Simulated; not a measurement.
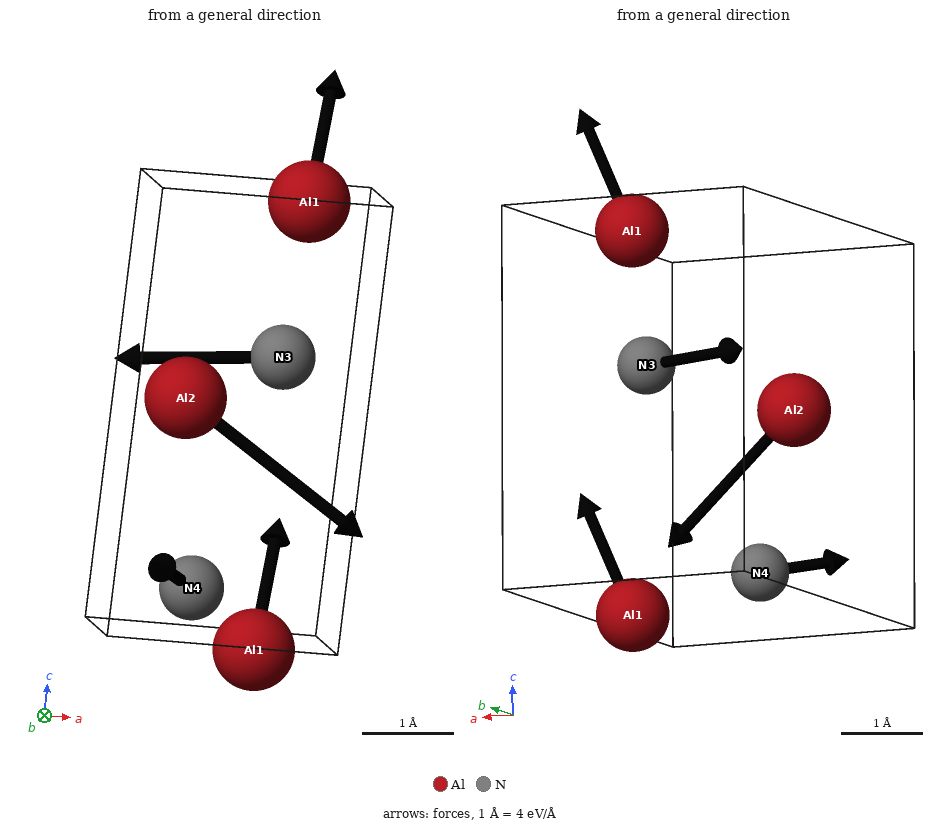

Drawn in the spheres-only manner and seen from two general directions. The edges of the cell (the run's own, in a reduced setting) are marked. The arrows are the computed forces on the atoms.

System: AlN. Method used: DFT PBEsol, scalar-relativistic, plane waves, PAW. It ran with plane waves up to 420 eV, k-points about 0.21 Å⁻¹ apart, Gaussian smearing of 0.05 eV, no spin polarisation.

Question: Is this an equilibrium geometry?

Answer: No. The atoms still feel forces of up to about 8.4 eV/Å, far above a usual threshold of 0.01 to 0.03 eV/Å.

Question: Where does the largest force act?

Answer: Al2, about 8.4 eV/Å.

Question: State the average force for each kind of atom.

Answer: Mean magnitudes: about Al 6.6 eV/Å, N 4.8 eV/Å.

It derives from a structure as deposited in the Crystallography Open Database. The cell was then strained or its atoms displaced on purpose. The program was used for an electronic-structure calculation on it.

Run time: the PBEsol single point behind this (4 atoms in its input) took 13 s of wall time on 2 threads of Intel Xeon at 2.7 GHz, with a peak memory of 0.56 GiB. The host was shared, and the program was a development build.
